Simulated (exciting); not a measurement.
# Y2CN2O2: the N K edge from the Bethe–Salpeter equation, part 3 of 3

Wanted: the near-edge spectrum and the bound core excitons at the N K edge of Y2CN2O2.

exciting sodium; X-ray absorption, core-level Bethe-Salpeter equation, exchange and statically screened direct term, Tamm-Dancoff, all-electron LAPW+lo LDA.

So far. Step 5 (Independent particles): Maxima (height): 2.8 eV (0.36), 6.2 eV (0.43), 9.5 eV (0.44), 13.6 eV (0.15) and 17.6 eV (0.15); 1 lower ones aren't listed. The spectrum differs from the singlet run by 79 % r.m.s. Moving the earlier curve by +3.9 eV leaves 44 %. The highest maximum lies at 9.5 eV (0.44), against -1.3 eV (1.00). Step 6 (Exchange alone): Maxima (height): 2.9 eV (0.35), 6.3 eV (0.44), 9.6 eV (0.45), 13.6 eV (0.16) and 17.6 eV (0.15); 1 lower ones aren't listed.

### Step 8. Another input

In this try the input is made faulty on purpose, to show what that does.

File input.xml:

```
<input>
  <title>Y2CN2O2</title>
  <structure speciespath="." autormt="false" epslat="1.0e-5">
    <crystal>
      <basevect>6.9900763293 0.0000000000 0.0000000000</basevect>
      <basevect>-3.4950381646 6.0535836756 0.0000000000</basevect>
      <basevect>0.0000000000 0.0000000000 15.4368990958</basevect>
    </crystal>
    <species speciesfile="Y.xml" rmt="1.706">
      <atom coord="0.6666666667 0.3333333333 0.3224803200"/>
      <atom coord="0.3333333333 0.6666666667 0.6775196800"/>
    </species>
    <species speciesfile="O.xml" rmt="1.630">
      <atom coord="0.6666666667 0.3333333333 0.6033406700"/>
      <atom coord="0.3333333333 0.6666666667 0.3966593300"/>
    </species>
    <species speciesfile="N.xml" rmt="1.124">
      <atom coord="0.0000000000 0.0000000000 0.8498500600"/>
      <atom coord="0.0000000000 0.0000000000 0.1501499400"/>
    </species>
    <species speciesfile="C.xml" rmt="1.124">
      <atom coord="0.0000000000 0.0000000000 0.0000000000"/>
    </species>
  </structure>
  <groundstate do="skip" xctype="LDA_PW" ngridk="5 5 2" rgkmax="6.5" gmaxvr="15" nempty="8" swidth="0.001" maxscl="100" epsengy="1e-5"/>
  <xs xstype="BSE" ngridk="4 4 2" ngridq="4 4 2" vkloff="0.097 0.273 0.493" rgkmax="6.5" nempty="5" gqmax="3" lmaxapwwf="5" lmaxemat="2" broad="0.01654" tevout="true">
    <energywindow intv="13.340 14.956" points="439"/>
    <screening screentype="full" nempty="73"/>
    <BSE xas="true" xasspecies="3" xasatom="1" xasedge="K" bsetype="singlet" nstlxas="1 1"/>
    <qpointset>
      <qpoint>0 0 0</qpoint>
    </qpointset>
    <plan>
      <doonly task="writepmatxs"/>
      <doonly task="scrcoulint"/>
      <doonly task="exccoulint"/>
    </plan>
  </xs>
</input>
```

File input.xml for the last start (plan only):

```
  <plan>
    <doonly task="bse"/>
  </plan>
```

Run with:

```console
$ OMP_NUM_THREADS=1 mpirun -n 4 exciting
$ OMP_NUM_THREADS=4 exciting
```

Numbers of over 12 decimals in the logs are rounded to 6 here.

What it wrote:

```text
| EXCITING SODIUM started for task writepmatxs ( 320)                          =
Info(writepmatxs): Momentum matrix elements finished
| EXCITING SODIUM started for task scrcoulint ( 440)                           =
Info(scrcoulintlauncher): Setting up screened Coulomb interaction matrix W.
Info(scrcoulintlauncher): Using momentum transfer vectors from list :   1 to  1
Info(scrcoulintlauncher): Calculating screened Coulomb interaction matrix W
Info(scrcoulintlauncher): Momentum transfer list index: iqmt=  1
[...]
Info(setup_bse_block): Setting up RR part of hamiltonian
Info(setup_bse_block): Singlet spin state
Info(bse): Diagonalizing RR Hamiltonian (TDA)
Info(bse): Invoking Lapack routine ZHEEVR
        64 eigen solutions found in the interval:
         i1=       1 i2=      64
Info(bse): Writing excition energies and oscillator strengths to text file.
Info(makespectrum_dist): Making spectrum using formula for coupling with time reversed AR basis.
Info(makespectrum_dist): Using formalism for vanishing momentum transfer.
Info(writederived): Writing quantities derived from the macroscopic dielectric function.
Info(bselauncher): Spectrum finished for iqmt=  1
Info(bselauncher): All done for BSE type singlet
```

The job ended after 86 s (4 MPI ranks of Arm Neoverse V1, shared host).

Wall time by task: writepmatxs 7.2 s, scrcoulint 58 s, exccoulint 16 s, bse 1.1 s.

The input has a fault: far too few conduction bands in the BSE. The spectrum differs from the singlet run by 99 % r.m.s. The highest maximum lies at 0.0 eV (0.03), against -1.3 eV (1.00). The first bright state moves from -1.33 to -0.70 eV. Transitions to the missing bands are absent and can't mix into the lines that are left.

```
E (eV)  first run  this run
  -5.0       0.02      0.00
  -4.0       0.04      0.00
  -3.0       0.08      0.00
  -2.0       0.32      0.00
  -1.0       0.70      0.01
   0.0       0.27      0.03
   1.0       0.32      0.01
   2.0       0.27      0.00
   3.0       0.35      0.00
   4.0       0.40      0.00
   5.0       0.29      0.00
   6.0       0.34      0.00
   7.0       0.19      0.00
   8.0       0.12      0.00
   9.0       0.10      0.00
  10.0       0.08      0.00
  11.0       0.08      0.00
  12.0       0.08      0.00
  13.0       0.09      0.00
  14.0       0.08      0.00
  15.0       0.11      0.00
  16.0       0.10      0.00
  17.0       0.11      0.00
  18.0       0.10      0.00
  19.0       0.12      0.00
  20.0       0.11      0.00
```

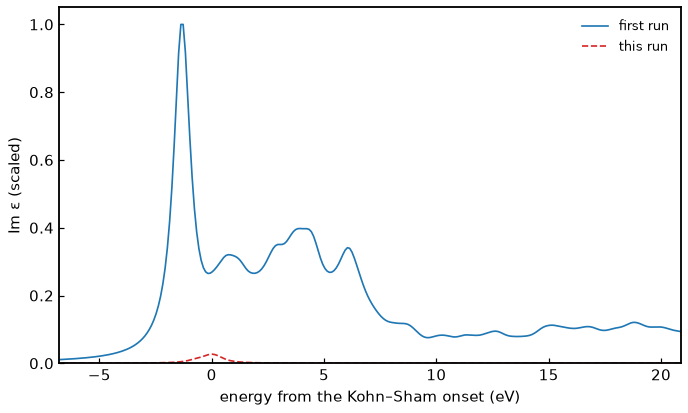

This run beside the first singlet run.

### Step 9. Coarser mesh

Changed against the first singlet run: k mesh from 4×4×2 to 3×3×1.

input.xml, as its differences from that of step 8:

```diff
@@ -25,6 +25,6 @@
   <groundstate do="skip" xctype="LDA_PW" ngridk="5 5 2" rgkmax="6.5" gmaxvr="15" nempty="8" swidth="0.001" maxscl="100" epsengy="1e-5"/>
-  <xs xstype="BSE" ngridk="4 4 2" ngridq="4 4 2" vkloff="0.097 0.273 0.493" rgkmax="6.5" nempty="5" gqmax="3" lmaxapwwf="5" lmaxemat="2" broad="0.01654" tevout="true">
+  <xs xstype="BSE" ngridk="3 3 1" ngridq="3 3 1" vkloff="0.097 0.273 0.493" rgkmax="6.5" nempty="48" gqmax="3" lmaxapwwf="5" lmaxemat="2" broad="0.01654" tevout="true">
     <energywindow intv="13.340 14.956" points="439"/>
     <screening screentype="full" nempty="73"/>
-    <BSE xas="true" xasspecies="3" xasatom="1" xasedge="K" bsetype="singlet" nstlxas="1 1"/>
+    <BSE xas="true" xasspecies="3" xasatom="1" xasedge="K" bsetype="singlet" nstlxas="1 44"/>
     <qpointset>
@@ -33,3 +33,7 @@
     <plan>
+      <doonly task="xsgeneigvec"/>
       <doonly task="writepmatxs"/>
+      <doonly task="scrgeneigvec"/>
+      <doonly task="scrwritepmat"/>
+      <doonly task="screen"/>
       <doonly task="scrcoulint"/>
```

File input.xml for the last start (plan only):

```
  <plan>
    <doonly task="bse"/>
  </plan>
```

What it wrote:

```text
| EXCITING SODIUM started for task xsgeneigvec ( 301)                          =
One-shot GS runs for BSE calculations
One-shot GS runs for k+qmt/2 grids
Info(xsgeneigvec): Generating eigenvectors for Q-point      1
Info(xsgeneigvec): Generation of eigenvectors finished
| EXCITING SODIUM started for task writepmatxs ( 320)                          =
Info(writepmatxs): Momentum matrix elements finished
| EXCITING SODIUM started for task scrgeneigvec ( 401)                         =
One-shot GS runs for BSE calculations
One-shot GS runs for k+qmt/2 grids
[...]
Info(setup_bse_block): Setting up RR part of hamiltonian
Info(setup_bse_block): Singlet spin state
Info(bse): Diagonalizing RR Hamiltonian (TDA)
Info(bse): Invoking Lapack routine ZHEEVR
       792 eigen solutions found in the interval:
         i1=       1 i2=     792
Info(bse): Writing excition energies and oscillator strengths to text file.
Info(makespectrum_dist): Making spectrum using formula for coupling with time reversed AR basis.
Info(makespectrum_dist): Using formalism for vanishing momentum transfer.
Info(writederived): Writing quantities derived from the macroscopic dielectric function.
Info(bselauncher): Spectrum finished for iqmt=  1
Info(bselauncher): All done for BSE type singlet
```

Elapsed: 5.9 min, on 4 MPI ranks.

These settings are cheaper. The spectrum differs from the singlet run by 11 % r.m.s. The highest maximum lies at -1.3 eV (1.05), against -1.3 eV (1.00). The lowest bare transition of this run lies at 0.44 eV, against 0.23. A coarse mesh samples few band energies, and it inflates the long-range part of the attraction.

```
E (eV)  first run  this run
  -5.0       0.02      0.02
  -4.0       0.04      0.04
  -3.0       0.08      0.08
  -2.0       0.32      0.33
  -1.0       0.70      0.76
   0.0       0.27      0.29
   1.0       0.32      0.27
   2.0       0.27      0.33
   3.0       0.35      0.28
   4.0       0.40      0.36
   5.0       0.29      0.27
   6.0       0.34      0.42
   7.0       0.19      0.17
   8.0       0.12      0.14
   9.0       0.10      0.10
  10.0       0.08      0.08
  11.0       0.08      0.09
  12.0       0.08      0.12
  13.0       0.09      0.08
  14.0       0.08      0.07
  15.0       0.11      0.10
  16.0       0.10      0.08
  17.0       0.11      0.08
  18.0       0.10      0.10
  19.0       0.12      0.11
  20.0       0.11      0.13
```

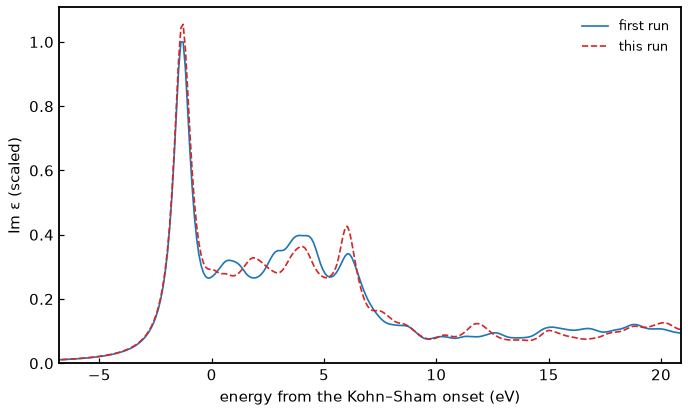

This run beside the first singlet run.

### Step 10. From independent particles to the full kernel

```
  level  curve passes 0.15 (eV)  highest maximum (eV)  its height
     IP                     1.1                   9.5        0.44
    RPA                     1.2                   9.6        0.45
singlet                    -2.4                  -1.3        1.00
```

```
E (eV)    IP   RPA  singlet
  -5.0  0.01  0.01     0.02
  -4.0  0.01  0.01     0.04
  -3.0  0.01  0.01     0.08
  -2.0  0.01  0.01     0.32
  -1.0  0.02  0.02     0.70
   0.0  0.05  0.04     0.27
   1.0  0.14  0.13     0.32
   2.0  0.30  0.27     0.27
   3.0  0.36  0.34     0.35
   4.0  0.25  0.25     0.40
   5.0  0.28  0.27     0.29
   6.0  0.42  0.41     0.34
   7.0  0.30  0.32     0.19
   8.0  0.24  0.24     0.12
   9.0  0.33  0.31     0.10
  10.0  0.34  0.37     0.08
  11.0  0.18  0.19     0.08
  12.0  0.13  0.14     0.08
  13.0  0.13  0.14     0.09
  14.0  0.14  0.14     0.08
  15.0  0.11  0.11     0.11
  16.0  0.14  0.14     0.10
  17.0  0.14  0.14     0.11
  18.0  0.13  0.14     0.10
  19.0  0.13  0.13     0.12
  20.0  0.16  0.17     0.11
```

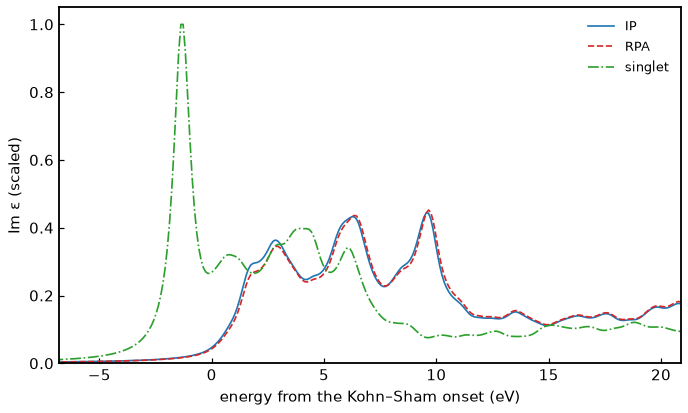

The spectrum at each level.

### Step 11. What came out

| Quantity | Value |
| --- | --- |
| absorber and edge | N K, atom 5 |
| surroundings | 1 C at 1.23 Å (terminal, site symmetry 3m) |
| first bright state | -1.33 eV from the Kohn–Sham onset, on this mesh |
| highest maximum | -1.3 eV |
| cost of the BSE run | 24 min on 4 MPI ranks of Arm Neoverse V1, shared host; the last task ran on as many threads |

What this shows: Is a core exciton bound? Yes on this mesh: the first bright state (over 5 % of the brightest) lies at -1.33 eV from the Kohn–Sham onset and at -1.56 eV from the lowest bare transition of its own mesh; weaker or dark states reach down to -1.42 eV. Changing the half width (eV) from 0.45 to 1.35 alters the spectrum by 36 % r.m.s. Exchange alone changes the independent-particle spectrum by 5 % r.m.s. With 32 k points the binding energies are rough, and fine structure above the first lines is partly noise of the mesh. Exchange and the short-range direct term aren't converged in the kernel cutoff. The zero comes from the unshifted 5×5×2 ground-state mesh; it is exact only where the band minimum lies on that mesh. The Kohn–Sham onset, 375 eV, is no photon energy: the scale needs a rigid shift. Bands and screening come from semilocal DFT, whose small gap overscreens. Vibrations and energy-dependent lifetimes are left out. The structure is a Materials Project entry, computed there, and may be a hypothetical form.

[Banner, clock and machine lines of the logs are left out without a mark of their own.]

[Logs are printed without paths, hosts, clocks, repeated set-up lines and the standing remarks that a program may print on its own settings, such as how far it seeks lower states.]

[Hosts, paths, dates, database ids (printed as entryN), source tags and the programs' standing remarks are cut or masked in the printed files.]
